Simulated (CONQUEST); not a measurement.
# Energy of CdS along an even scaling of the cell

System: CdS (8 atoms in the cell).
Method: Kohn-Sham DFT of a periodic cell, PBE, PseudoDojo NC PBE, no spin polarisation (CONQUEST 1.3).

The 7 runs differ only in the geometry, by an even scaling of the cell at fixed fractional positions. The structure derives from an entry of the Crystallography Open Database.

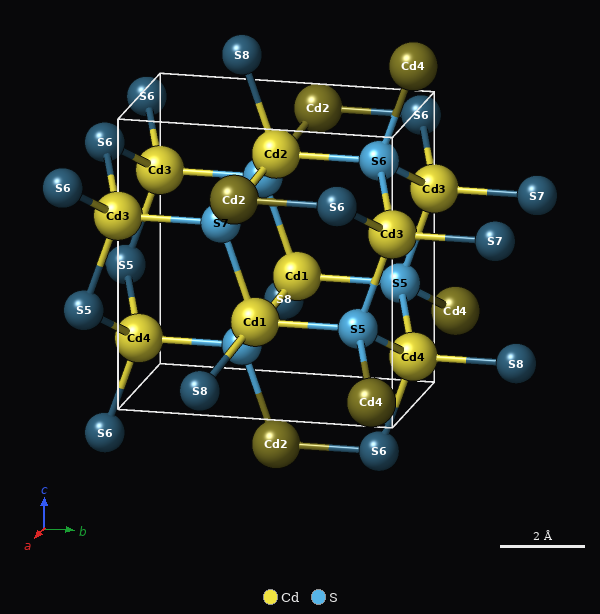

Figure 1. The structure of run 4 (ball-and-stick view of the cell of the calculation, seen slightly off an axis; neighbours outside the cell are drawn fainter; atoms are numbered from 1 in the order of the input).

### Input of run 4
```
IO.Title CdS
IO.Coordinates coords.dat
IO.FractionalAtomicCoords T
IO.Iprint 2
IO.Iprint_init 1
General.NumberOfSpecies 2
General.PseudopotentialType hamann
AtomMove.TypeOfRun static
AtomMove.FullStress T
Grid.PointsAlongX 40
Grid.PointsAlongY 64
Grid.PointsAlongZ 72
DM.SolutionMethod diagon
Diag.MPMesh T
Diag.GammaCentred T
Diag.MPMeshX 7
Diag.MPMeshY 4
Diag.MPMeshZ 4
Diag.kT 0.00183747
minE.SCTolerance 1e-6
SC.MaxIters 100
IO.AtomChargeOutput T
%block ChemicalSpeciesLabel
1 112.410 Cd
2 32.070 S
%endblock
```

Command:
```bash
OMP_NUM_THREADS=1 Conquest
```

Lattice vectors (Å) and fractional positions of run 4:
```
   4.150000    0.000000    0.000000
   0.000000    6.737000    0.000000
   0.000000    0.000000    7.188011
Cd  0.000000  0.500000  0.333333
Cd  0.500000  0.500000  0.833333
Cd  0.000000  0.000000  0.666667
Cd  0.500000  0.000000  0.166667
S   0.000000  0.875000  0.333333
S   0.500000  0.875000  0.833333
S   0.000000  0.375000  0.666667
S   0.500000  0.375000  0.166667
```

Run 3 has the same physical settings and fractional positions; its lattice vectors (Å) are:
```
   4.122147    0.000000    0.000000
   0.000000    6.691784    0.000000
   0.000000    0.000000    7.139768
```

### Results, with one run withheld

```tsv
run	volume per atom (Å³)	free energy per atom, from the lowest run given (meV)	pressure (GPa)	gap on the mesh (eV)
1	23.614	59.29	7.60	1.54
2	24.116	38.26	5.86	1.48
3	24.618	?	?	?
4	25.121	10.93	2.98	1.36
5	25.623	3.68	1.71	1.31
6	26.126	0.15	0.58	1.25
7	26.628	0.00	−0.47	1.20
```

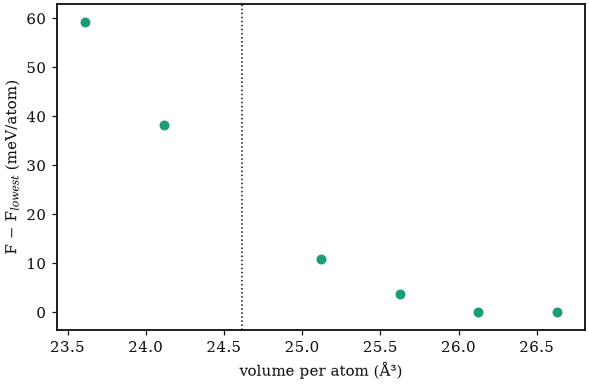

Figure 2. Free energy per atom of the runs given; the dotted line marks run 3.

Estimate the energy of run 3 from the others.

A cubic polynomial in V^(−2/3) (the Birch–Murnaghan form), fitted to the 6 runs given, misses them by at most 0.01 meV per atom. With x = V^(−2/3) − 0.11644 Å⁻², it reads F = 10.079 + 5716.2 x + 7.8952e+05 x² + 1.2147e+06 x³ (meV per atom). At run 3 it gives 22.32 meV per atom, and the run itself gives 22.33. The slope of the fit gives a pressure −dF/dV of 4.33 GPa there, and the run prints 4.34 GPa. The fit has its minimum at 26.400 Å³ per atom, where V d²F/dV² gives 53.3 GPa. Cell shape and fractional positions are held, so this is the stiffness under even scaling; the relaxed bulk modulus wasn't computed. The gap on the mesh goes, without turning, from 1.54 eV in run 1 to 1.20 eV in run 7; run 3 has 1.42 eV. These are gaps of this functional on this mesh, which can miss the band edges; they aren't the measured gap.

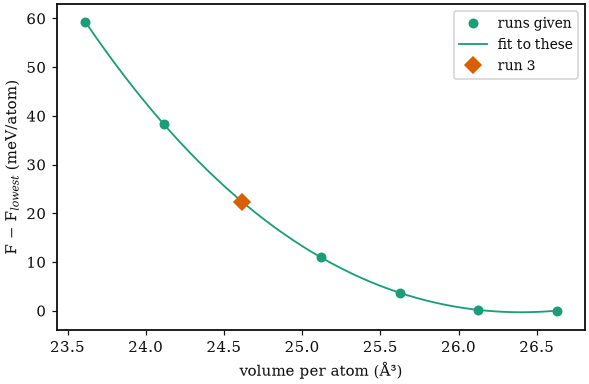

Figure 3. The fit and the withheld run.

### Some lines of the output (run 3)
```
[...]
      Using Fermi-Dirac smearing
          DFT Total Energy                 :      -745.500550057703322 Ha
          DFT Total Energy                 :      -745.596804583172116 Ha
          DFT Total Energy                 :      -745.601090563849539 Ha
          DFT Total Energy                 :      -745.601113792108890 Ha
          DFT Total Energy                 :      -745.601113993841295 Ha
          DFT Total Energy                 :      -745.601114017387772 Ha
      |* DFT total energy        =      -745.601114017387772 Ha
    force: Average pressure:      4.34270384 GPa
```

Notes: With a small basis of atomic orbitals these values can differ much from converged plane-wave results.

Timing: 7 timed runs behind this (PBE equation of state) needed 47 to 58 s of wall time each (median 54 s), on one thread of Intel Xeon Platinum 8375C (Ice Lake). The hosts were shared, so the times are rough.
